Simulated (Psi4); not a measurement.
**CH3N (methanimine): HSE06/cc-pVTZ**

Aim: the energy change on altering one bond length of CH3N (methanimine) at HSE06/cc-pVTZ, from 2 runs. 

The calculation is run with Psi4 1.11.

2 further runs of the same task are left out: 2 set aside as unsound or not needed.

**Measured values to compare with.**

From NIST CCCBDB, for the gas: dipole moment 2 D.

The runs below are set against these values where they give the same quantity.

## (1) Starting point

CH3N: 5 atoms, total charge 0, spin state singlet. SMILES: `C=N`. Geometry: relaxed at PBE0-D4/def2-TZVP.

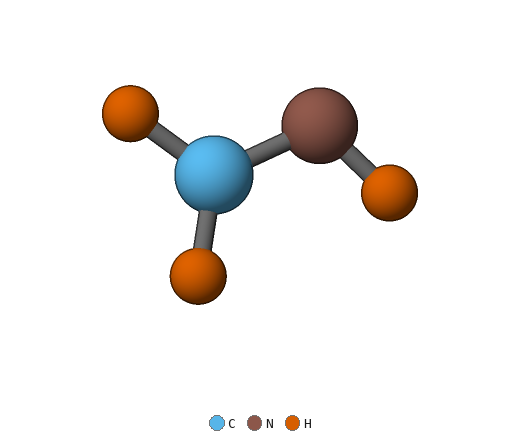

Viewed from a chosen angle; carbon blue, nitrogen brown, hydrogen orange.

## (2) Energy and gradient at HSE06/cc-pVTZ

Input file input.json:

```json
{
  "schema_name": "qcschema_input",
  "schema_version": 1,
  "molecule": {
    "schema_name": "qcschema_molecule",
    "schema_version": 2,
    "symbols": ["C", "N", "H", "H", "H"],
    "geometry": [-0.07029781, -0.73037915, 0.07180959, 1.17767732, 1.2364478, -0.42688913, -2.06017942, -0.75702429, 0.64760914, 0.8645497, -2.56416938, -0.06840809, 0.08825021, 2.81531398, -0.22412152],
    "molecular_charge": 0,
    "molecular_multiplicity": 1,
    "fix_symmetry": "c1",
    "fix_com": true,
    "fix_orientation": true
  },
  "driver": "gradient",
  "model": {
    "method": "hse06",
    "basis": "cc-pVTZ"
  },
  "keywords": {
    "reference": "rks",
    "puream": true,
    "e_convergence": 1e-09,
    "d_convergence": 1e-08,
    "scf_type": "pk",
    "dft_radial_points": 99,
    "dft_spherical_points": 590
  }
}
```

Run with:

```bash
$ psi4 --qcschema input.json -n 1 --memory 1600MB
```

stdout, shortened:

```text
[...]
  Running in c1 symmetry.
[...]
  Nuclear repulsion =   33.051917221447297
[...]
  Multiplicity = 1
[...]
  Nalpha       = 8
  Nbeta        = 8
[...]
    Number of basis functions: 102
[...]
   @RKS iter   1:   -94.36272272052102   -2.96544e-01   6.37828e-03 DIIS/ADIIS
[...]
   @RKS iter  10:   -94.55631816519086   -1.18092e-11   4.27348e-09 DIIS
[...]
    Orbital Energies [Eh]
    ---------------------
    Doubly Occupied:
       1A    -14.365814     2A    -10.255677     3A     -0.918354
       4A     -0.624466     5A     -0.503891     6A     -0.429154
       7A     -0.335519     8A     -0.268847
[...]
  @RKS Final Energy:   -94.55631816519086
   => Energetics <=
    Nuclear Repulsion Energy =             33.0519172214472974
    One-Electron Energy =                -192.3476632075892212
    Two-Electron Energy =                  75.0850919969014399
    DFT Exchange-Correlation Energy =     -10.3456641759503718
    Empirical Dispersion Energy =           0.0000000000000000
    VV10 Nonlocal Energy =                  0.0000000000000000
    Total Energy =                        -94.5563181651908593
[...]
 Multipole Moments:
 ------------------------------------------------------------------------------------
     Multipole            Electronic (a.u.)      Nuclear  (a.u.)        Total (a.u.)
 ------------------------------------------------------------------------------------
 L = 1.  Multiply by 2.5417464519 to convert [e a0] to [Debye]
 Dipole X            :         -7.4300326            6.7145749           -0.7154577
 Dipole Y            :         -3.9209910            3.7669800           -0.1540110
 Dipole Z            :          2.4194938           -2.2022868            0.2172069
 Magnitude           :                                                    0.7633990
[...]
  -Total Gradient:
     Atom            X                  Y                   Z
    ------   -----------------  -----------------  -----------------
       1        0.000500421834    -0.000265860722    -0.000127434719
       2        0.000053828369    -0.000547592247     0.000025026677
       3       -0.000684983211     0.000234617881     0.000182092354
       4        0.000362849484    -0.000423486843    -0.000074818804
       5       -0.000248486818     0.001005443467    -0.000000364237
[...]
```

The result, in JSON:

```text
{
 "driver": "gradient",
 "model": {
  "method": "hse06",
  "basis": "cc-pVTZ"
 },
 "success": true,
 "return_result": [0.0005004218339595135, -0.00026586072201958966, -0.00012743471942420342, 5.3828368969943696e-05, -0.0005475922467343131, 2.5026677376402406e-05, -0.0006849832106103071, 0.0002346178809749808, 0.0001820923538290095, 0.0003628494837451951, -0.0004234868427061833, -7.481880444560121e-05, -0.00024848681754335855, 0.0010054434671404322, -3.64237309528892e-07],
 "properties": {
  "calcinfo_nbasis": 102,
  "calcinfo_nmo": 102,
  "calcinfo_nalpha": 8,
  "calcinfo_nbeta": 8,
  "calcinfo_natom": 5,
  "nuclear_repulsion_energy": 33.0519172214473,
  "return_energy": -94.55631816519086,
  "return_gradient": [0.0005004218339595135, -0.00026586072201958966, -0.00012743471942420342, 5.3828368969943696e-05, -0.0005475922467343131, 2.5026677376402406e-05, -0.0006849832106103071, 0.0002346178809749808, 0.0001820923538290095, 0.0003628494837451951, -0.0004234868427061833, -7.481880444560121e-05, -0.00024848681754335855, 0.0010054434671404322, -3.64237309528892e-07],
  "scf_one_electron_energy": -192.34766320758922,
  "scf_two_electron_energy": 75.08509199690144,
  "scf_xc_energy": -10.345664175950372,
  "scf_dipole_moment": [-0.7154577489023923, -0.15401097399199726, 0.21720692479380999],
  "scf_total_energy": -94.55631816519086,
  "scf_total_gradient": [0.0005004218339595135, -0.00026586072201958966, -0.00012743471942420342, 5.3828368969943696e-05, -0.0005475922467343131, 2.5026677376402406e-05, -0.0006849832106103071, 0.0002346178809749808, 0.0001820923538290095, 0.0003628494837451951, -0.0004234868427061833, -7.481880444560121e-05, -0.00024848681754335855, 0.0010054434671404322, -3.64237309528892e-07],
  "scf_iterations": 10
 }
}
```

It took 80 s on 1 thread of Intel Xeon Platinum 8175M at 2.50GHz (Skylake/Cascade Lake), shared host; peak memory 0.82 GiB.

## (3) The distorted shape

Input file input.inp:

```
memory 1600 mb

molecule m {
  0 1
  C
  N 1 1.6387
  H 1 1.096289 2 124.89043
  H 1 1.091746 3 116.2758 2 179.99888
  H 2 1.020748 1 110.97284 4 179.99943
  units angstrom
  symmetry c1
  no_reorient
  no_com
}

set {
  basis cc-pVTZ
  puream true
  e_convergence 1e-09
  d_convergence 1e-08
  scf_type pk
  dft_radial_points 99
  dft_spherical_points 590
}

result, w = gradient("hse06", return_wfn=True)
oeprop(w, "QUADRUPOLE", "LOWDIN_CHARGES", "MAYER_INDICES")
```

Run with:

```bash
$ psi4 -i input.inp -o input.out -n 1
```

input.out, shortened:

```text
[...]
  Running in c1 symmetry.
[...]
  Nuclear repulsion =   28.164232678709865
[...]
  Multiplicity = 1
[...]
  Nalpha       = 8
  Nbeta        = 8
[...]
    Number of basis functions: 102
[...]
   @RKS iter   1:   -94.32384965773093   -6.65280e-01   5.19119e-03 ADIIS/DIIS
[...]
   @RKS iter  12:   -94.45778263070571   -9.66338e-13   7.28224e-10 DIIS
[...]
  @RKS Final Energy:   -94.45778263070571
   => Energetics <=
    Nuclear Repulsion Energy =             28.1642326787098654
    One-Electron Energy =                -182.6249969772589736
    Two-Electron Energy =                  70.1886693430217719
    DFT Exchange-Correlation Energy =     -10.1856876751783627
    Empirical Dispersion Energy =           0.0000000000000000
    VV10 Nonlocal Energy =                  0.0000000000000000
    Total Energy =                        -94.4577826307057080
[...]
  -Total Gradient:
     Atom            X                  Y                   Z
    ------   -----------------  -----------------  -----------------
       1        0.000000733805    -0.013895399460    -0.164447974363
       2       -0.000000388467     0.023475947698     0.173591964747
       3       -0.000000773703     0.000751446331    -0.011359039107
       4       -0.000000013136    -0.000679391162    -0.014206987462
       5        0.000000441713    -0.009636145981     0.016414364443
[...]
 Multipole Moments:
 ------------------------------------------------------------------------------------
     Multipole            Electronic (a.u.)      Nuclear  (a.u.)        Total (a.u.)
 ------------------------------------------------------------------------------------
 L = 1.  Multiply by 2.5417464519 to convert [e a0] to [Debye]
 Dipole X            :          0.0000003            0.0000079            0.0000082
 Dipole Y            :         -0.2415611            0.7525339            0.5109728
 Dipole Z            :          0.7734976           -1.5114937           -0.7379962
 Magnitude           :                                                    0.8976255
 L = 2.  Multiply by 1.3450342976 to convert [e a0^2] to [Debye ang]
 Quadrupole XX       :        -10.7488640            0.0000000          -10.7488640
 Quadrupole XY       :         -0.0001206            0.0001610            0.0000404
[...]
```

Wall time 99 s (1 thread of Intel Xeon Platinum 8175M at 2.50GHz (Skylake/Cascade Lake), shared host); peak memory 0.81 GiB.

## (4) Results

Level: HSE06/cc-pVTZ.

| quantity | value |
| --- | --- |
| first shape: total energy | -94.55632 Eh |
| first shape: dipole moment | 1.94 D |
| first shape: HOMO energy | -7.32 eV |
| first shape: LUMO energy | -0.73 eV |
| first shape: HOMO–LUMO gap | 6.58 eV |
| first shape: largest force on an atom | 0.053 eV/Å |
| distorted shape: total energy | -94.45778 Eh |
| distorted shape: dipole moment | 2.28 D |
| distorted shape: HOMO energy | -7.42 eV |
| distorted shape: LUMO energy | -2.81 eV |
| distorted shape: HOMO–LUMO gap | 4.60 eV |
| distorted shape: largest force on an atom | 9.008 eV/Å |
| energy change with the C1–N2 bond stretched from 1.261 to 1.639 Å | 2.681 eV |

With the C1–N2 bond stretched from 1.261 to 1.639 Å the energy rises by 2.68 eV (62 kcal/mol). The first shape isn't relaxed at this level, so the change isn't measured from a minimum. Experiment gives 2.00 D for the dipole moment (NIST CCCBDB), so the computed value is 0.06 D (3.0 %) too low.
